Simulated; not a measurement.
# TlBr (Fm-3m): converging a phonon calculation, part 2 of 3

Wanted: convergence of the phonons of TlBr (Fm-3m) against cost.

DFT LDA, scalar-relativistic, plane waves, PAW; PAW set soft_1.

So far, highest frequency on the path or at a solved wavevector (cm⁻¹): step 3 (the dispersion) 114; step 4 (q mesh 2×2×2) 114. The relaxed cell has a = 6.422 Å (conventional setting).

## (7) The series together

Times are for 4 threads of AMD EPYC 9R45, shared host. Results by setting:

```csv
no.,q mesh,k-mesh,lowest frequency on the path (cm⁻¹),time,memory (GiB)
1,2×2×2,8×8×8,0,5.5 s,0.68
2,3×3×3,9×9×9,-23.71,18 s,1.1
3,6×6×6,12×12×12,0,4.6 min,3.1
```

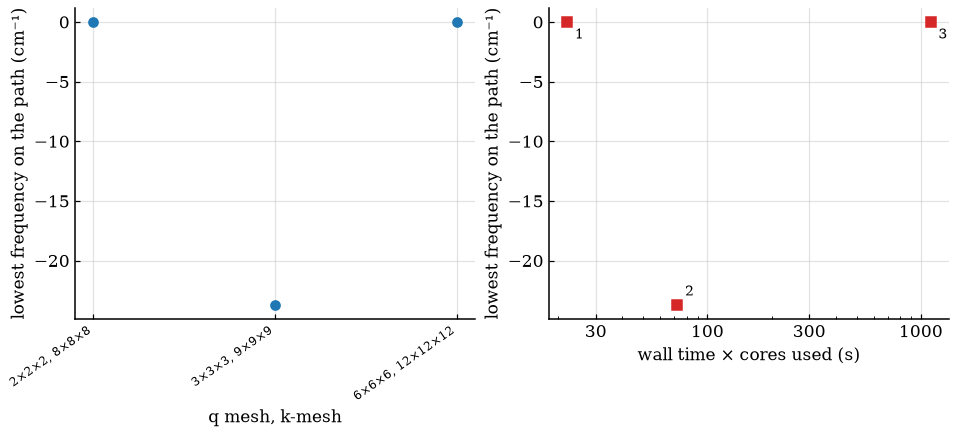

The series as plots; the last panel sets the first result against cost, with the runs numbered as in the table.

The phonon density of states has structure finer than the step of the table below, so its rows give means over 5 cm⁻¹, whole bins alone (the curve runs from 0.5 to 114 cm⁻¹). Peaks (cm⁻¹: height): 2×2×2, 8×8×8 36.5: 0.222, 52.5: 0.0735, 74.5: 0.212; 3×3×3, 9×9×9 38.5: 0.148, 54.5: 0.0611, 71.5: 0.182; 6×6×6, 12×12×12 38.5: 0.236, 52.5: 0.0745, 70.5: 0.164, 84.5: 0.139, 92.5: 0.0488.

The runs together. Table of phonon density of states by wavenumber; means over each step; values in 1/cm⁻¹/cell:

```csv
wavenumber (cm⁻¹),"2×2×2, 8×8×8","3×3×3, 9×9×9","6×6×6, 12×12×12"
5,2.0e-4,0.00828,9.6e-4
10,0.00117,0.0152,0.00732
15,0.00455,0.0423,0.0327
20,0.0160,0.0552,0.0668
25,0.0461,0.0555,0.0704
30,0.108,0.0622,0.0709
35,0.187,0.0968,0.105
40,0.0695,0.0813,0.0784
45,0.0268,0.0220,0.0265
50,0.0459,0.0408,0.0550
55,0.0526,0.0551,0.0530
60,0.0299,0.0391,0.0273
65,0.0198,0.0255,0.0208
70,0.0830,0.138,0.125
75,0.182,0.113,0.0947
80,0.138,0.0893,0.0953
85,0.0727,0.0745,0.0976
90,0.0241,0.0322,0.0322
95,0.0250,0.0379,0.0460
100,0.0264,0.0333,0.0393
105,0.0244,0.0335,0.0314
110,0.0140,0.0265,0.0179
```

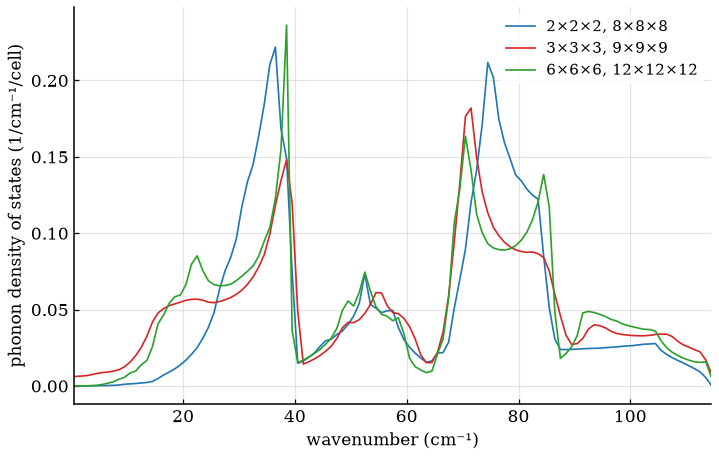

Phonon density of states against wavenumber.

The runs together, line Br. Partial phonon density of states, Br against wavenumber; read off at these points; values in 1/cm⁻¹/cell:

```csv
wavenumber (cm⁻¹),"2×2×2, 8×8×8","3×3×3, 9×9×9","6×6×6, 12×12×12"
-10.0,0,0.00136,0
-5.0,0,0.00182,0
0.0,5.0e-5,4.0e-4,6.1e-5
5.0,1.3e-5,0.00256,4.4e-4
10.0,4.8e-4,0.00638,0.00247
15.0,0.00140,0.0136,0.0102
20.0,0.00450,0.0157,0.0199
25.0,0.0109,0.0143,0.0188
30.0,0.0194,0.0105,0.0131
32.4,0.0213,0.00944,0.0123
35.0,0.0182,0.009,0.00975
40.0,0.00563,0.00387,0.00444
45.0,0.00400,0.00348,0.00422
50.0,0.00572,0.00486,0.00728
55.0,0.00505,0.00605,0.00677
60.0,0.00219,0.00380,0.00334
65.0,0.00871,0.0123,0.0151
70.0,0.0677,0.0912,0.0805
71.4,0.0943,0.103,0.0850
75.0,0.150,0.0866,0.0720
75.7,0.151,0.0834,0.0710
80.0,0.122,0.0772,0.0823
83.5,0.0937,0.0790,0.0987
85.0,0.0682,0.0710,0.0901
90.0,0.0237,0.0337,0.0336
95.0,0.0237,0.0358,0.0435
100.0,0.0237,0.0324,0.0369
105.0,0.0211,0.0311,0.0281
110.0,0.0113,0.0230,0.0149
115.0,0.00215,0.00683,0.00510
120.0,7.8e-6,5.5e-5,5.0e-5
125.0,0,0,0
```

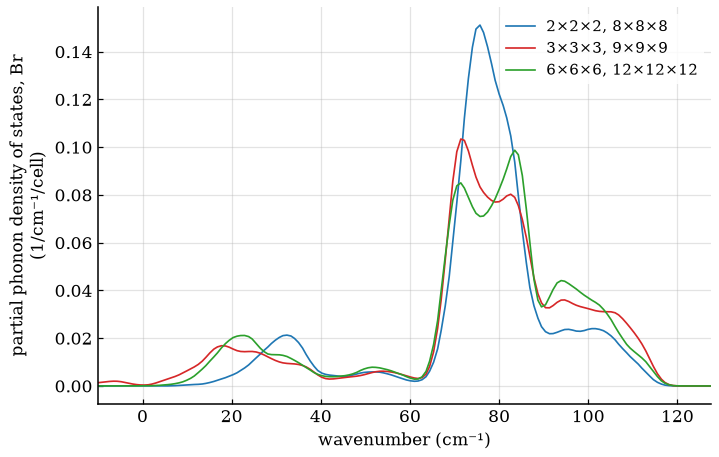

Partial phonon density of states, Br against wavenumber.

## (8) Another k mesh, k-mesh 2×2×2, q mesh 2×2×2

The k mesh is changed to 2×2×2 on a small fixed q mesh, to find the coarsest that serves.

The input, input.yaml:

```yaml
crystal:
  lattice:
    - [0.0, 3.2107813411, 3.2107813411]
    - [3.2107813411, 0.0, 3.2107813411]
    - [3.2107813411, 3.2107813411, 0.0]
  atoms:
    - { symbol: Tl, position: [0.0, 0.0, 0.0] }
    - { symbol: Br, position: [0.5, 0.5, 0.5] }
kpoints:
  mp_grid: { grid: [2, 2, 2] }
hamiltonian:
  xc: lda
  pseudopotentials: { kind: paw, paw: { folder: soft_1 }, xc_functional: pbe }
scf:
  occupations: { method: fixed }
output:
  eigenvalues: true
phonons:
  method: dfpt
  dielectric: true
  rigid_motions: translations
  qmesh: [2, 2, 2]
  temperatures: { t_max: 1000, t_step: 50 }
  qpath:
    path:
      - [[0.0, 0.0, 0.0], [0.5, 0.0, 0.5], [0.625, 0.25, 0.625]]
      - [[0.375, 0.375, 0.75], [0.0, 0.0, 0.0], [0.5, 0.5, 0.5], [0.5, 0.25, 0.75], [0.5, 0.0, 0.5]]
    npoints: 10
```

Command:

```sh
$ dft run input.yaml --threads 4 --pin off --max-ram 10240MiB --backend cpu --events-out ev --progress --plain --runs-dir out
```

Numbers of over 12 decimals in the logs are rounded to 6 here.

What it wrote:

```text
[...]
Crystal: 2 atoms, lattice volume = 66.201 Å³
Basis set: ecut = 420 eV, 1291 PW (Γ), exchange–correlation on 64×64×64 points (8 copies of the dense FFT grid, shifted against one another)
Bands: 14, of which v1, the nominal top of the filled ones, is band 10 counted from 1 (9 counted from 0)
Symmetry: 48 space group operations
k-points: 4 of 8 (irreducible under 8 space group operations)
[...]
SCF iter   1: F=—  HF=-13843.384786 eV  |F-HF|=—  |Δ(HF+E_count)|=         —  Δρ=2.53e-2  dr2=7.94e-1  ethr=3.10e-3  ⟨swp⟩=4.8  Hψ=256  notcnv=0  defer=4
[...]
SCF iter   8: F=-13843.050793 eV  HF=-13843.050793 eV  |F-HF|=5.46e-12  |Δ(HF+E_count)|=  3.46e-11  Δρ=6.36e-8  dr2=2.00e-12  ethr=1.00e-12  ⟨swp⟩=7.0  Hψ=314  notcnv=0
SCF 1 converged in 8 iterations: F = -13843.050793 eV  dr2 = 2.00e-12
[...]
DFPT response loops at Γ: preconditioner auto → none (the input reference at scf.mixing.eps_inf says where Resta's filter doesn't serve); β = 0.50; Broyden in place of MSR1
── the response to a field inside a basis, on 8×8×8 k-points: an SCF that follows is theirs, and a resumed run solves both again ──
Bands: 11, of which v1, the nominal top of the filled ones, is band 10 counted from 1 (9 counted from 0)
k-points: 60 of 512 (irreducible under 12 space group operations)
[...]
Eigensolver: Dense (60 Hₖ)
SCF iter   1: F=—  HF=-13843.527529 eV  |F-HF|=—  |Δ(HF+E_count)|=         —  Δρ=6.55e-3  dr2=6.12e-2  ethr=1.00e-1
[...]
SCF iter   5: F=-13843.507831 eV  HF=-13843.507831 eV  |F-HF|=3.91e-8  |Δ(HF+E_count)|=   2.00e-6  Δρ=1.43e-5  dr2=6.44e-8  ethr=8.16e-8
SCF 1 converged in 5 iterations: F = -13843.507831 eV  dr2 = 6.44e-8
[...]
WARN: field response: ε∞ stands inside a basis, on 8×8×8 points; the force constants stand on the 2×2×2 k-mesh, whose period is 7.37 times the interband length at k = (0.0000, 0.0000, -0.5000), direct gap 1.368 eV, under 14: take them and everything formed from them as unconverged, and compare with a denser kpoints.mp_grid
[...]
SCF converged after 8 iterations
Free energy (F): -13843.050793 eV
[...]
Internal energy: -13843.050793 eV  (E = F + TS)
E sigma→0 (E₀):  -13843.050793 eV
Fermi energy:    5.134153 eV
[...]
--- Band table (eV) ---
  k-point 0: bands = [... 6 lower, 0.3605, 3.0020, 3.0020, 3.0020, 11.1730, 11.1730, 11.1730, 12.7442]
  k-point 1: bands = [... 6 lower, -0.9710, 3.2488, 3.2488, 5.1342, 6.5020, 8.6937, 8.6937, 13.7040]
  k-point 2: bands = [... 6 lower, 0.6241, 1.2204, 2.3016, 2.3016, 10.1932, 10.2808, 11.0128, 11.0128]
  k-point 3: bands = [... 6 lower, 0.6241, 1.2204, 2.3016, 2.3016, 10.1932, 10.2808, 11.0128, 11.0128]
--- Phonons (Γ-DFPT): 2 representative perturbations + reference, on 4 of 8 k-points (Σ response iterations 5) ---
  k mesh reduced under 8 symmetry operations, with k and −k counted as one. Each operation leaves every solved perturbation unchanged. A smaller set is not considered because the run solves the response to a homogeneous field
  ASR residual: 1.224e-4 → 0.000e0 eV/Å²; symmetrization residual: 5.249e-6 eV/Å²
  ASR residual per site (eV/Å²): 1.22e-4 3.28e-5
  Γ frequencies (cm⁻¹): -78.96 -78.96 -78.96 0.00 0.00 0.00
  ε∞ (high-frequency dielectric tensor):
        6.004747     0.000000    -0.000000
        0.000000     6.004747    -0.000000
       -0.000000    -0.000000     6.004747
  softest optical mode at Γ: -78.96 cm⁻¹; the repairs (sum rule, projections) moved no ω² at Γ by more than (0.52 cm⁻¹)²
  Born effective charges Z* (e; rows j = field, columns β = displacement):
    site 0:
         1.98955   -0.00000   -0.00000
         0.00000    1.98955   -0.00000
         0.00000    0.00000    1.98955
    site 1:
        -1.98955    0.00000    0.00000
        -0.00000   -1.98955    0.00000
        -0.00000   -0.00000   -1.98955
  Z* charge neutrality: 1.732e-3 e pre-enforcement
  solved inside a basis spanned on kpoints, on 8×8×8 k-points, its susceptibility summed on 10×10×10: ε∞ is read to err by 2.2e-2, Z* by 1.6e-2 e (field_mesh: kpoints solves on kpoints); Z* is corrected for what the basis lacks
  optical modes at Γ without the LO–TO term, one row a degenerate level:
      ω (cm⁻¹)  modes    IR ((D/Å)²/amu)
        -78.96      3             4.7691
  optical modes at Γ + LO–TO along q̂ = [1.0000, 0.0000, 0.0000]:
      ω (cm⁻¹)  modes    IR ((D/Å)²/amu)
        -78.96      2             3.1794
         47.91      1             1.5897
  optical modes at Γ + LO–TO along q̂ = [0.0000, 1.0000, 0.0000]:
      ω (cm⁻¹)  modes    IR ((D/Å)²/amu)
        -78.96      2             3.1794
         47.91      1             1.5897
  optical modes at Γ + LO–TO along q̂ = [0.0000, 0.0000, 1.0000]:
      ω (cm⁻¹)  modes    IR ((D/Å)²/amu)
        -78.96      2             3.1794
         47.91      1             1.5897
--- Phonons (arbitrary-q DFPT): 3 irreducible q on the 2×2×2 mesh ---
[...]
interpolated dispersion: 63 rows × 6 modes
[...]
```

It took 4.1 s on 4 threads of AMD EPYC 9R45, shared host; peak memory 0.6 GiB.

The run finished; it serves as a test, and its numbers are not taken as the result.

## (9) Another k mesh, k-mesh 4×4×4, q mesh 2×2×2

The k mesh is changed to 4×4×4 on a small fixed q mesh, to find the coarsest that serves.

input.yaml: that of step 8 with these lines changed.

```diff
@@ -9,3 +9,3 @@
 kpoints:
-  mp_grid: { grid: [2, 2, 2] }
+  mp_grid: { grid: [4, 4, 4] }
 hamiltonian:
```

What it wrote:

```text
[...]
Crystal: 2 atoms, lattice volume = 66.201 Å³
Basis set: ecut = 420 eV, 1291 PW (Γ), exchange–correlation on 64×64×64 points (8 copies of the dense FFT grid, shifted against one another)
Bands: 14, of which v1, the nominal top of the filled ones, is band 10 counted from 1 (9 counted from 0)
Symmetry: 48 space group operations
k-points: 13 of 64 (irreducible under 8 space group operations, time reversal used)
[...]
SCF iter   1: F=—  HF=-13843.953777 eV  |F-HF|=—  |Δ(HF+E_count)|=         —  Δρ=2.89e-2  dr2=1.18e0  ethr=3.10e-3  ⟨swp⟩=4.2  Hψ=817  notcnv=0  defer=13
[...]
SCF iter   8: F=-13843.502206 eV  HF=-13843.502206 eV  |F-HF|=3.64e-12  |Δ(HF+E_count)|=  5.35e-10  Δρ=1.37e-7  dr2=1.49e-11  ethr=1.00e-12  ⟨swp⟩=7.5  Hψ=1087  notcnv=0
SCF 1 converged in 8 iterations: F = -13843.502206 eV  dr2 = 1.49e-11
[...]
Bands: 11, of which v1, the nominal top of the filled ones, is band 10 counted from 1 (9 counted from 0)
k-points: 60 of 512 (irreducible under 12 space group operations)
[...]
Eigensolver: Dense (60 Hₖ)
SCF iter   1: F=—  HF=-13843.508266 eV  |F-HF|=—  |Δ(HF+E_count)|=         —  Δρ=1.58e-4  dr2=2.59e-5  ethr=1.00e-1
[...]
SCF iter   4: F=-13843.508260 eV  HF=-13843.508260 eV  |F-HF|=1.92e-8  |Δ(HF+E_count)|=   4.69e-8  Δρ=5.02e-6  dr2=2.15e-8  ethr=1.96e-9
SCF 1 converged in 4 iterations: F = -13843.508260 eV  dr2 = 2.15e-8
[...]
SCF converged after 8 iterations
Free energy (F): -13843.502206 eV
[...]
Internal energy: -13843.502206 eV  (E = F + TS)
E sigma→0 (E₀):  -13843.502206 eV
Fermi energy:    4.988182 eV
[...]
--- Band table (eV; the first three rows and the last of 13) ---
  k-point 0: bands = [... 6 lower, 0.3574, 2.7875, 2.7875, 2.7875, 11.1798, 11.1798, 11.1798, 12.6988]
  k-point 1: bands = [... 6 lower, -0.4497, 2.9004, 2.9004, 3.8480, 8.3250, 9.6360, 9.6360, 12.5182]
  k-point 2: bands = [... 6 lower, -1.0057, 3.0295, 3.0295, 4.9882, 6.4823, 8.6921, 8.6921, 13.6546]
  k-point 12: bands = [... 6 lower, -0.0419, 1.5751, 1.5751, 3.8820, 8.4869, 9.8215, 9.8215, 13.7547]
[...]
ASR residual: 1.972e-4 → 0.000e0 eV/Å²; symmetrization residual: 1.157e-5 eV/Å²
  ASR residual per site (eV/Å²): 1.97e-4 8.51e-5
  Γ frequencies (cm⁻¹): 0.00 0.00 0.00 63.66 63.66 63.66
  ε∞ (high-frequency dielectric tensor):
        6.001463     0.000000    -0.000000
        0.000000     6.001463     0.000000
       -0.000000     0.000000     6.001463
  ε⁰ (static dielectric tensor: ions relaxed, cell fixed):
       18.645367     0.000000    -0.000000
        0.000000    18.645367    -0.000000
       -0.000000    -0.000000    18.645367
  ε⁰ − ε∞ (ionic part):
       12.643904     0.000000    -0.000000
        0.000000    12.643904    -0.000000
       -0.000000    -0.000000    12.643904
[...]
Born effective charges Z* (e; rows j = field, columns β = displacement):
    site 0:
         1.98986    0.00000    0.00000
         0.00000    1.98986   -0.00000
        -0.00000    0.00000    1.98986
    site 1:
        -1.98986   -0.00000   -0.00000
        -0.00000   -1.98986    0.00000
         0.00000   -0.00000   -1.98986
  Z* charge neutrality: 3.553e-3 e pre-enforcement
[...]
optical modes at Γ without the LO–TO term, one row a degenerate level:
      ω (cm⁻¹)  modes    IR ((D/Å)²/amu)
         63.66      3             4.7706
  optical modes at Γ + LO–TO along q̂ = [1.0000, 0.0000, 0.0000]:
      ω (cm⁻¹)  modes    IR ((D/Å)²/amu)
         63.66      2             3.1804
        112.20      1             1.5902
  optical modes at Γ + LO–TO along q̂ = [0.0000, 1.0000, 0.0000]:
      ω (cm⁻¹)  modes    IR ((D/Å)²/amu)
         63.66      2             3.1804
        112.20      1             1.5902
  optical modes at Γ + LO–TO along q̂ = [0.0000, 0.0000, 1.0000]:
      ω (cm⁻¹)  modes    IR ((D/Å)²/amu)
         63.66      2             3.1804
        112.20      1             1.5902
--- Phonons (arbitrary-q DFPT): 3 irreducible q on the 2×2×2 mesh ---
[...]
interpolated dispersion: 63 rows × 6 modes
[...]
```

Wall time 4.8 s (4 threads); peak memory 0.53 GiB; 16 s of CPU time.

The run finished; it serves as a test, and its numbers are not taken as the result.

## (10) Another k mesh, k-mesh 6×6×6, q mesh 2×2×2

The k mesh is changed to 6×6×6 on a small fixed q mesh, to find the coarsest that serves.

input.yaml: that of step 9 with these lines changed.

```diff
@@ -9,3 +9,3 @@
 kpoints:
-  mp_grid: { grid: [4, 4, 4] }
+  mp_grid: { grid: [6, 6, 6] }
 hamiltonian:
```

What it wrote:

```text
[...]
Crystal: 2 atoms, lattice volume = 66.201 Å³
Basis set: ecut = 420 eV, 1291 PW (Γ), exchange–correlation on 64×64×64 points (8 copies of the dense FFT grid, shifted against one another)
Bands: 14, of which v1, the nominal top of the filled ones, is band 10 counted from 1 (9 counted from 0)
Symmetry: 48 space group operations
k-points: 30 of 216 (irreducible under 8 space group operations, time reversal used)
[...]
optical modes at Γ + LO–TO along q̂ = [0.0000, 1.0000, 0.0000]:
      ω (cm⁻¹)  modes    IR ((D/Å)²/amu)
         67.28      2             3.1801
        114.29      1             1.5900
  optical modes at Γ + LO–TO along q̂ = [0.0000, 0.0000, 1.0000]:
      ω (cm⁻¹)  modes    IR ((D/Å)²/amu)
         67.28      2             3.1801
        114.29      1             1.5900
--- Phonons (arbitrary-q DFPT): 3 irreducible q on the 2×2×2 mesh ---
[...]
interpolated dispersion: 63 rows × 6 modes
[...]
[key lines of the parts left out:]
SCF converged after 8 iterations
Free energy (F): -13843.509099 eV
Fermi energy:    4.984777 eV
```

Run time: 6.5 s. Hardware: 4 threads; peak memory 0.59 GiB.

The highest optical mode at the zone centre (no LO-TO term) is 67.3 cm⁻¹, -0.3 cm⁻¹ against the base run.

The log warns of the k mesh: “the force constants stand on the 6×6×6 k-mesh, whose period is 12.65 times the interband length at k = (0.0000, 0.0000, -0.5000), direct gap 1.497 eV, under 14: take them and everything formed from them as unconverged”.

## (11) Another k mesh, q mesh 2×2×2

The k mesh is changed to 8×8×8 on a small fixed q mesh, to find the coarsest that serves.

input.yaml: that of step 10 with these lines changed.

```diff
@@ -9,3 +9,3 @@
 kpoints:
-  mp_grid: { grid: [6, 6, 6] }
+  mp_grid: { grid: [8, 8, 8] }
 hamiltonian:
```

What it wrote:

```text
[...]
Crystal: 2 atoms, lattice volume = 66.201 Å³
Basis set: ecut = 420 eV, 1291 PW (Γ), exchange–correlation on 64×64×64 points (8 copies of the dense FFT grid, shifted against one another)
Bands: 14, of which v1, the nominal top of the filled ones, is band 10 counted from 1 (9 counted from 0)
Symmetry: 48 space group operations
k-points: 59 of 512 (irreducible under 8 space group operations, time reversal used)
[...]
optical modes at Γ + LO–TO along q̂ = [0.0000, 1.0000, 0.0000]:
      ω (cm⁻¹)  modes    IR ((D/Å)²/amu)
         67.57      2             3.1801
        114.46      1             1.5901
  optical modes at Γ + LO–TO along q̂ = [0.0000, 0.0000, 1.0000]:
      ω (cm⁻¹)  modes    IR ((D/Å)²/amu)
         67.57      2             3.1801
        114.46      1             1.5901
--- Phonons (arbitrary-q DFPT): 3 irreducible q on the 2×2×2 mesh ---
[...]
interpolated dispersion: 63 rows × 6 modes
[...]
[key lines of the parts left out:]
SCF converged after 8 iterations
Free energy (F): -13843.509417 eV
Fermi energy:    4.984528 eV
```

Run time: 9.2 s. Hardware: 4 threads; peak memory 0.69 GiB.

Frequencies (cm⁻¹) solved at each irreducible wavevector; negative means imaginary. Frequencies by wavevector, by row:

```csv
q in reciprocal lattice units,star,mode 1,mode 2,mode 3,mode 4,mode 5,mode 6
0 0 0,1,0,0,0,67.6,67.6,67.6
0 0 -0.5,4,39.2,39.2,68.1,86.8,86.8,105
0 -0.5 -0.5,3,14.1,14.1,20.5,64.3,67.1,67.1
```

The highest optical mode at the zone centre (no LO-TO term) is 67.6 cm⁻¹, +0.0 cm⁻¹ against the base run.

## (12) Another k mesh, k-mesh 12×12×12, q mesh 2×2×2

The k mesh is changed to 12×12×12 on a small fixed q mesh, to find the coarsest that serves.

input.yaml: that of step 11 with these lines changed.

```diff
@@ -9,3 +9,3 @@
 kpoints:
-  mp_grid: { grid: [8, 8, 8] }
+  mp_grid: { grid: [12, 12, 12] }
 hamiltonian:
```

What it wrote:

```text
[...]
Crystal: 2 atoms, lattice volume = 66.201 Å³
Basis set: ecut = 420 eV, 1291 PW (Γ), exchange–correlation on 64×64×64 points (8 copies of the dense FFT grid, shifted against one another)
Bands: 14, of which v1, the nominal top of the filled ones, is band 10 counted from 1 (9 counted from 0)
Symmetry: 48 space group operations
k-points: 163 of 1728 (irreducible under 8 space group operations, time reversal used)
[...]
optical modes at Γ + LO–TO along q̂ = [0.0000, 1.0000, 0.0000]:
      ω (cm⁻¹)  modes    IR ((D/Å)²/amu)
         67.61      2             3.1794
        114.45      1             1.5897
  optical modes at Γ + LO–TO along q̂ = [0.0000, 0.0000, 1.0000]:
      ω (cm⁻¹)  modes    IR ((D/Å)²/amu)
         67.61      2             3.1794
        114.45      1             1.5897
--- Phonons (arbitrary-q DFPT): 3 irreducible q on the 2×2×2 mesh ---
[...]
interpolated dispersion: 63 rows × 6 modes
[...]
[key lines of the parts left out:]
SCF converged after 8 iterations
Free energy (F): -13843.509449 eV
Fermi energy:    4.984491 eV
```

It took 23 s on 4 threads; peak memory 1.2 GiB; 86 s of CPU time.

The highest optical mode at the zone centre (no LO-TO term) is 67.6 cm⁻¹, +0.0 cm⁻¹ against the base run.

(Continued in part 3 of 3.)

[Logs are printed without paths, hosts, clocks, repeated set-up lines and the standing remarks that a program may print on its own settings, such as how far it seeks lower states.]

[Hosts, paths, dates, database ids (printed as entryN), source tags and the programs' standing remarks are cut or masked in the printed files.]
